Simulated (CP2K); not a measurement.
# PbO (SMILES [O][Pb]) at PM3

What is the energy change on altering one bond length of PbO at PM3? 

The calculation is run with CP2K 2026.2.

2 further runs of the same task are left out: 1 that didn't finish, 1 set aside as unsound or not needed.

**What is known from experiment.**

The most precise values concern the v = 5 level of the excited C′ state of ²⁰⁸PbO. Double-resonance laser spectroscopy of the a–C′ band, on isotopically enriched vapour at 973 K, gives a rotational constant B₅ = 0.2395 ± 0.0003 cm⁻¹ [1]. Vibrational averaging puts B₅ below the equilibrium constant of C′. The vibrational energy is G(5) = 2625.1 ± 0.1 cm⁻¹, taking Te = 24947 cm⁻¹ from earlier work [1]; a revised Te would shift G(5) equally in the opposite sense.

Four other states were seen in emission to the ground state X from flames of lead vapour and ozone at 500–600 K [2]. The a–X (0,0) band lies at 15912 cm⁻¹ from a fit to band heads, and the B–X (0,0) head was observed at 22178 cm⁻¹ [2]. The terms linear in v′ are 478.4 cm⁻¹ for a and 502.0 cm⁻¹ for B, with quadratic terms of −2.5 and −3.8 cm⁻¹ [2]. The authors regard earlier literature constants for a, A and B as better determined than their own [2]. Minimum-to-minimum energies lie above the (0,0) positions by roughly 0.01–0.02 eV, since X has the larger zero-point energy.

For A, the part of the emission that follows laser excitation of the ozone gives a (0,0) head at 19708 cm⁻¹ and a linear term of 441.9 cm⁻¹, under a tentative assignment [2]. Individual heads depart from the A and b fits by up to several tens of cm⁻¹ [2].

The b state has a linear term of 441.0 cm⁻¹ and a head at 16297 cm⁻¹ assigned as (0,0) [2]. This assignment is tentative: the numbering rests on band positions without isotope shifts and could be off by a whole vibrational quantum.

Sources

[1] "Preparation and detection of states with simultaneous spin alignment and molecular orientation in PbO" (2008, arXiv:0807.4851)
[2] "A Study of the Chemiluminescence of the Pb + O3 Reactions" (1976, doi:10.6028/jres.080A.018)

The runs below aren't set against these values.

**1. The system as given**

The species is PbO (2 atoms), meant as a singlet with charge 0. SMILES: `[O][Pb]`. Geometry: the measured bond length.

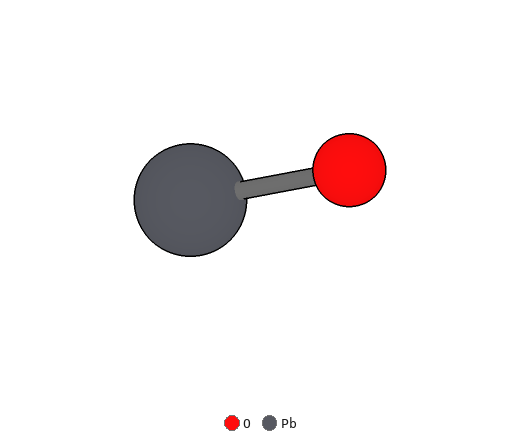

The structure, seen from a chosen angle (oxygen red, lead dark grey).

**2. Energy and forces at PM3**

molecule.xyz

```xyz
2

O      0.000000     0.000000     0.000000
Pb     0.000000     0.000000     1.921813
```

gas.inp

```
&GLOBAL
    PROJECT_NAME gas
    RUN_TYPE ENERGY_FORCE
    PRINT_LEVEL MEDIUM
&END
&FORCE_EVAL
    METHOD QUICKSTEP
    &DFT
        ! Quickstep
        &QS
            METHOD PM3
            EPS_DEFAULT 1.0E-10
            &SE
                &COULOMB
                    CUTOFF [angstrom] 50
                    RC_RANGE [angstrom] 0
                &END
                &EXCHANGE
                    CUTOFF [angstrom] 50
                    RC_RANGE [angstrom] 0
                &END
            &END
        &END
        ! isolated system
        &POISSON
            PERIODIC NONE
            POISSON_SOLVER ANALYTIC
        &END
        ! SCF settings
        &SCF
            SCF_GUESS ATOMIC
            EPS_SCF 1.0E-06
            MAX_SCF 50
            &OT
                MINIMIZER DIIS
                PRECONDITIONER FULL_SINGLE_INVERSE
            &END
            &OUTER_SCF
                EPS_SCF 1.0E-06
                MAX_SCF 10
            &END
        &END
        &PRINT
            &MOMENTS
                PERIODIC F
                REFERENCE COM
                MAX_MOMENT 1
            &END
            &MO_CUBES
                NLUMO 1
                NHOMO -1
                WRITE_CUBE F
            &END
            &HIRSHFELD OFF
            &END
        &END
    &END
    &SUBSYS
        &CELL
            ABC 12 12 13.9
            PERIODIC NONE
        &END
        &TOPOLOGY
            COORD_FILE_NAME molecule.xyz
            COORD_FILE_FORMAT XYZ
            &CENTER_COORDINATES
            &END
        &END
    &END
    &PRINT
        &FORCES ON
        &END
    &END
&END
```

The run is started by

```sh
$ OMP_NUM_THREADS=1 cp2k.psmp -i gas.inp > gas.out 2>&1
```

Log:

```text
CP2K| version string:                                       CP2K version 2026.2
[...]
 GLOBAL| Method name                                                        CP2K
[...]
 GLOBAL| Run type                                                   ENERGY_FORCE
[...]
                             - Atoms:                                          2
[...]
                             - Spherical basis functions:                      8
[...]
 Number of electrons:                                                         10
[...]
     1 OT DIIS     0.80E-01    0.0     0.64343345       -12.7221705926 -1.27E+01
[...]
    33 OT DIIS     0.80E-01    0.0     0.00000087       -13.4679006805 -2.20E-11
  *** SCF run converged in    33 steps ***
  Core-core repulsion energy [eV]:                            147.24706064363050
  Core Hamiltonian energy [eV]:                              -609.54402390475434
  Two-electron integral energy [eV]:                          191.63349620189572
  Electronic energy [eV]:                                    -513.72727580380649
  Total energy [eV]:                                         -366.48021516017593
  Atomic reference energy [eV]:                               367.41264085923223
  Heat of formation [kcal/mol]:                                21.50224913639787
[...]
 SE_DIPOLE| Moment [Debye]          0.00000098       0.00000935      -3.72240684
 SE_DIPOLE| Derivative [a.u.]       0.00000000       0.00000000       0.00000000
 *** WARNING in qs_scf_post_se.F:140 :: Printing of MO cube files not ***
 *** implemented for Semi-Empirical method.                           ***
 ENERGY| Total FORCE_EVAL ( QS ) energy [hartree]            -13.467900680552320
 FORCES| Atomic forces [hartree/bohr]
 FORCES|   Atom     x               y               z               |f|
 FORCES|      1 -4.17086984E-08 -1.01149706E-07 -1.25634333E-02   1.25634333E-02
 FORCES|      2  4.17086984E-08  1.01149706E-07  1.25634333E-02   1.25634333E-02
 FORCES| Sum     0.00000000E+00  0.00000000E+00  0.00000000E+00
 FORCES| Total atomic force                                       0.00000000E+00
[...]
```

Run time: 0.76 s. Hardware: 1 thread of Arm Neoverse N1, shared host; peak memory 0.14 GiB.

**3. The distorted shape, same level**

molecule.xyz

```xyz
2

O      0.000000     0.000000    -0.672587
Pb     0.000000     0.000000     1.921813
```

mol.inp

```
&GLOBAL
 PROJECT_NAME mol
 RUN_TYPE ENERGY_FORCE
 PRINT_LEVEL MEDIUM
&END GLOBAL

&FORCE_EVAL
 METHOD Quickstep
 &DFT
  &QS
   METHOD PM3
   EPS_DEFAULT 1.0E-10
   &SE
    &COULOMB
     CUTOFF [angstrom] 50
     RC_RANGE [angstrom] 0
    &END COULOMB
    &EXCHANGE
     CUTOFF [angstrom] 50
     RC_RANGE [angstrom] 0
    &END EXCHANGE
   &END SE
  &END QS
  &POISSON
   PERIODIC NONE
   POISSON_SOLVER ANALYTIC
  &END POISSON
  &SCF
   SCF_GUESS ATOMIC
   EPS_SCF 1.0E-06
   MAX_SCF 50
   &OT
    MINIMIZER DIIS
    PRECONDITIONER FULL_SINGLE_INVERSE
   &END OT
   &OUTER_SCF
    EPS_SCF 1.0E-06
    MAX_SCF 10
   &END OUTER_SCF
  &END SCF
  &PRINT
   &MOMENTS
    PERIODIC F
    REFERENCE COM
    MAX_MOMENT 1
   &END MOMENTS
   &MO_CUBES
    NLUMO 1
    NHOMO -1
    WRITE_CUBE F
   &END MO_CUBES
   &HIRSHFELD OFF
   &END HIRSHFELD
  &END PRINT
 &END DFT
 &SUBSYS
  &CELL
   ABC 12 12 14.6
   PERIODIC NONE
  &END CELL
  &TOPOLOGY
   COORD_FILE_NAME molecule.xyz
   COORD_FILE_FORMAT XYZ
   &CENTER_COORDINATES
   &END CENTER_COORDINATES
  &END TOPOLOGY
 &END SUBSYS
 &PRINT
  &FORCES ON
  &END FORCES
 &END PRINT
&END FORCE_EVAL
```

The run is started by

```sh
$ OMP_NUM_THREADS=1 cp2k.psmp -i mol.inp -o mol.out
```

Log:

```text
CP2K| version string:                                       CP2K version 2026.2
[...]
 GLOBAL| Method name                                                        CP2K
[...]
 GLOBAL| Run type                                                   ENERGY_FORCE
[...]
                             - Atoms:                                          2
[...]
                             - Spherical basis functions:                      8
[...]
 Number of electrons:                                                         10
[...]
     1 OT DIIS     0.80E-01    0.0     0.58408521       -12.8301729336 -1.28E+01
[...]
    42 OT DIIS     0.80E-01    0.0     0.00000093       -13.3524306139 -9.97E-12
  *** SCF run converged in    42 steps ***
  Core-core repulsion energy [eV]:                            116.94995375929166
  Core Hamiltonian energy [eV]:                              -600.14090812647737
  Two-electron integral energy [eV]:                          239.70567902966238
  Electronic energy [eV]:                                    -480.28806861164611
  Total energy [eV]:                                         -363.33811485235452
  Atomic reference energy [eV]:                               367.41264085923223
  Heat of formation [kcal/mol]:                                93.96080931841651
[...]
 SE_DIPOLE| Moment [Debye]          0.00000949      -0.00001033      -5.80986008
 SE_DIPOLE| Derivative [a.u.]       0.00000000       0.00000000       0.00000000
 *** WARNING in qs_scf_post_se.F:140 :: Printing of MO cube files not ***
 *** implemented for Semi-Empirical method.                           ***
 ENERGY| Total FORCE_EVAL ( QS ) energy [hartree]            -13.352430613885959
 FORCES| Atomic forces [hartree/bohr]
 FORCES|   Atom     x               y               z               |f|
 FORCES|      1 -4.88423020E-08  2.19975532E-07  7.17879811E-02   7.17879811E-02
 FORCES|      2  4.88423020E-08 -2.19975532E-07 -7.17879811E-02   7.17879811E-02
 FORCES| Sum     0.00000000E+00  0.00000000E+00  0.00000000E+00
 FORCES| Total atomic force                                       0.00000000E+00
[...]
```

Wall time 0.8 s (1 thread of Arm Neoverse N1, shared host); peak memory 0.14 GiB.

**4. What came out**

At PM3:

```
                                                          quantity          value
                                         first shape: total energy   -13.46790 Eh
                                        first shape: dipole moment         3.72 D
            first shape: heat of formation at this unrelaxed shape  21.5 kcal/mol
                             first shape: largest force on an atom     0.646 eV/Å
                                     distorted shape: total energy   -13.35243 Eh
                                    distorted shape: dipole moment         5.81 D
        distorted shape: heat of formation at this unrelaxed shape  94.0 kcal/mol
                         distorted shape: largest force on an atom     3.691 eV/Å
energy change with the O1–Pb2 bond stretched from 1.922 to 2.594 Å       3.142 eV
```

With the O1–Pb2 bond stretched from 1.922 to 2.594 Å the energy rises by 3.14 eV (303 kJ/mol). The first shape isn't relaxed at this level, so the change isn't measured from a minimum. The largest force (first shape) is 0.65 eV/Å: the shape isn't a stationary point for this species at this level.
